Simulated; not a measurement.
# CrPbO3 (Pm-3m): equation of state with a fit

The task is an equation of state with a fit, for CrPbO3 (Pm-3m).

All numbers are computed with an electronic-structure code, driven from Python. Level of theory: DFT PBEsol+U, plane waves, PAW.

## Step 1: The system

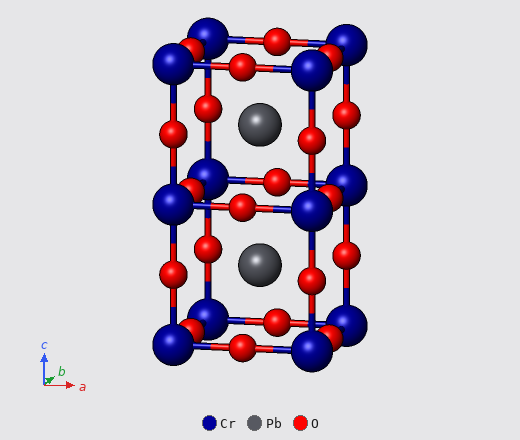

The starting structure, viewed slightly off an axis; chromium blue, lead dark grey, oxygen red. 1×1×2 cells are drawn. Atoms on cell faces are repeated.

The script holds or builds the structure itself.

## Step 2: The script

crpbo3.py reads:

```python
import logging
import sys

import dft as az
import numpy as np
from scipy.optimize import curve_fit

logging.basicConfig(stream=sys.stdout, format='[%(levelname)s] %(message)s')
logger = logging.getLogger('calc')
logger.setLevel(logging.INFO)

VECTORS = np.array([
    [3.917057, 0.0, 0.0],
    [0.0, 3.917057, 0.0],
    [0.0, 0.0, 3.917057],
])
SITES = [
    ('Cr', (0.0, 0.0, 0.0), 3.9),
    ('Pb', (0.5, 0.5, 0.5), 0.0),
    ('O', (0.0, 0.0, 0.5), 0.0),
    ('O', (0.0, 0.5, 0.0), 0.0),
    ('O', (0.5, 0.0, 0.0), 0.0),
]


def build(cell):
    crystal = az.Crystal(lattice=az.Lattice.of(cell))
    for symbol, position, moment in SITES:
        crystal = crystal.atom(symbol, position, moment=moment or None)
    return crystal

def vinet(v, e0, v0, b0, b1):
    eta = (v / v0) ** (1 / 3)
    return e0 + 2 * b0 * v0 / (b1 - 1) ** 2 * (2 - (5 + 3 * b1 * (eta - 1) - 3 * eta) * np.exp(-1.5 * (b1 - 1) * (eta - 1)))


def main() -> None:
    volumes, energies, pressures = [], [], []
    for scale in np.linspace(0.9, 1.1, 9):
        cell = VECTORS * scale ** (1 / 3)
        job = (
            build(cell).calculation()
            .functional('pbesol')
            .pseudopotentials('paw')
            .basis(450)
            .occupations('fermi_dirac', width=0.1)
            .spin(az.SpinTreatment.COLLINEAR)
            .hubbard('Cr', 'd', u_eff=4.5)
            .kpoints(7, 7, 7)
            .stress()
        )
        r = job.run().report
        volumes.append(abs(np.linalg.det(cell)) / len(SITES))
        energies.append(r['free_energy_ev'] / len(SITES))
        pressures.append(np.trace(r['stress_gpa']) / 3)
        logger.info(f'V = {volumes[-1]:8.4f} A^3/atom  F = {energies[-1]:.5f} eV/atom  P = {pressures[-1]:8.3f} GPa')

    guess = (min(energies), volumes[int(np.argmin(energies))], 0.5, 4.5)
    (e0, v0, b0, b1), _ = curve_fit(vinet, np.array(volumes), np.array(energies), p0=guess, maxfev=20000)
    logger.info(f'Vinet fit: V0 = {v0:.4f} A^3/atom, B0 = {160.21766 * b0:.1f} GPa, B1 = {b1:.2f}')
    print('largest residual', round(1000 * float(np.abs(vinet(np.array(volumes), e0, v0, b0, b1) - energies).max()), 3), 'meV/atom')


if __name__ == '__main__':
    main()
```

## Step 3: The calls as engine input

The package turns the script's settings into the engine's input (first run):

```yaml
crystal:
  lattice:
    - [3.781876952395174, 0.0, 0.0]
    - [0.0, 3.781876952395174, 0.0]
    - [0.0, 0.0, 3.781876952395174]
  atoms:
    - { symbol: Cr, position: [0.0, 0.0, 0.0], spin: 3.9 }
    - { symbol: Pb, position: [0.5, 0.5, 0.5] }
    - { symbol: O, position: [0.0, 0.0, 0.5] }
    - { symbol: O, position: [0.0, 0.5, 0.0] }
    - { symbol: O, position: [0.5, 0.0, 0.0] }
basis:
  ecutwfc: 450.0
kpoints:
  mp_grid:
    grid: [7, 7, 7]
hamiltonian:
  xc: pbesol
  pseudopotentials:
    kind: paw
  hubbard:
    - { species: Cr, l: d, u_eff: 4.5 }
magnetization:
  spin_polarized: true
scf:
  occupations:
    method: fermi_dirac
    width: 0.1
output:
  stress: true
```

## Step 4: Launch

Started as:

```sh
> python crpbo3.py
```

Standard output:

```text
[INFO] V =  10.8181 A^3/atom  F = -3356.62803 eV/atom  P =   11.744 GPa
[INFO] V =  11.1186 A^3/atom  F = -3356.64439 eV/atom  P =    5.840 GPa
[INFO] V =  11.4191 A^3/atom  F = -3356.65049 eV/atom  P =    0.806 GPa
[INFO] V =  11.7196 A^3/atom  F = -3356.64788 eV/atom  P =   -3.471 GPa
[INFO] V =  12.0201 A^3/atom  F = -3356.63802 eV/atom  P =   -7.092 GPa
[INFO] V =  12.3206 A^3/atom  F = -3356.62177 eV/atom  P =  -10.159 GPa
[INFO] V =  12.6212 A^3/atom  F = -3356.60020 eV/atom  P =  -12.763 GPa
[INFO] V =  12.9217 A^3/atom  F = -3356.57414 eV/atom  P =  -14.973 GPa
[INFO] V =  13.2222 A^3/atom  F = -3356.54424 eV/atom  P =  -16.850 GPa
[INFO] Vinet fit: V0 = 11.4742 A^3/atom, B0 = 171.2 GPa, B1 = 5.08
largest residual 0.054 meV/atom
```

Run time: 1.7 min. Hardware: 1 thread of Arm Neoverse V1, shared host; peak memory 0.57 GiB.

## Step 5: What changed from run to run

The engine's inputs for some of the other runs:

Run 3, against run 1:

```diff
@@ -3,3 +3,3 @@
-    - [3.781876952395174, 0.0, 0.0]
-    - [0.0, 3.781876952395174, 0.0]
-    - [0.0, 0.0, 3.781876952395174]
+    - [3.8506533751610665, 0.0, 0.0]
+    - [0.0, 3.8506533751610665, 0.0]
+    - [0.0, 0.0, 3.8506533751610665]
```

Run 4, against run 1:

```diff
@@ -3,3 +3,3 @@
-    - [3.781876952395174, 0.0, 0.0]
-    - [0.0, 3.781876952395174, 0.0]
-    - [0.0, 0.0, 3.781876952395174]
+    - [3.8841389983160535, 0.0, 0.0]
+    - [0.0, 3.8841389983160535, 0.0]
+    - [0.0, 0.0, 3.8841389983160535]
```

Run 5, against run 1:

```diff
@@ -3,3 +3,3 @@
-    - [3.781876952395174, 0.0, 0.0]
-    - [0.0, 3.781876952395174, 0.0]
-    - [0.0, 0.0, 3.781876952395174]
+    - [3.917057, 0.0, 0.0]
+    - [0.0, 3.917057, 0.0]
+    - [0.0, 0.0, 3.917057]
```

## Step 6: What each run gave

One row for each of the 9 runs:

```
run  volume (Å³/atom)  energy from run 3 (meV/atom)  pressure (GPa)  moment (μB/cell)  SCF cycles  CPU time (s)
  1            10.818                         22.45           11.74              2.04          16            10
  2            11.119                          6.10            5.84              2.03          16            10
  3            11.419                          0.00            0.81              2.02          16            10
  4            11.720                          2.61           -3.47              2.02          16            10
  5            12.020                         12.47           -7.09              2.01          16            12
  6            12.321                         28.72          -10.16              2.01          22            14
  7            12.621                         50.29          -12.76              2.01          17            11
  8            12.922                         76.35          -14.97              2.01          17            11
  9            13.222                        106.25          -16.85              2.01          17            11
```

Energies are free energies F = E - TS of the smeared occupations. 

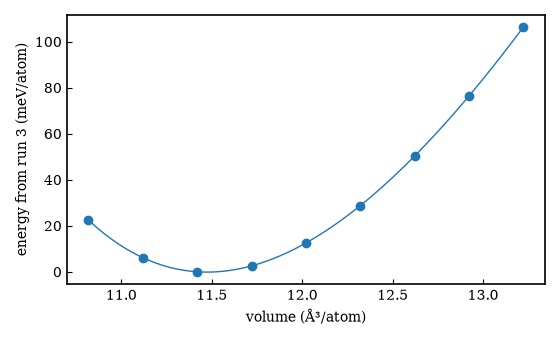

Energy against volume; the line is a third-order Birch-Murnaghan fit.

## Step 7: Outcome

```
                      quantity            value
                 runs compared                9
               range of energy  106.25 meV/atom
lowest point, volume (Å³/atom)           11.419
      equilibrium volume (fit)    11.47 Å³/atom
            bulk modulus (fit)          171 GPa
```

**Reading.** A third-order Birch-Murnaghan fit through the 9 points (the script's own form differs a little) has its minimum at 11.47 Å³ an atom, 4.5 % below the typed cell, with a bulk modulus of 171 GPa and dB/dP = 5.2. From that minimum the energy rises by 22.6 meV an atom on the compressed side and 106.4 meV on the expanded side. Caveats:
- Other magnetic orders than the one started from may lie lower.
- The mesh is modest for a metal, so energies can be off by several to tens of meV an atom and pressures by half a GPa or more; differences at equal mesh fare better.
- With one magnetic atom the cell can hold only ferromagnetic order.
- Pressure is positive in compression.
- Spin-orbit coupling, which matters for elements this heavy, is left out.
- At these settings the cell as given stands under about -7 GPa, so it isn't at this functional's equilibrium volume.
- This cell is a computed structure, which may not be the phase found in nature.
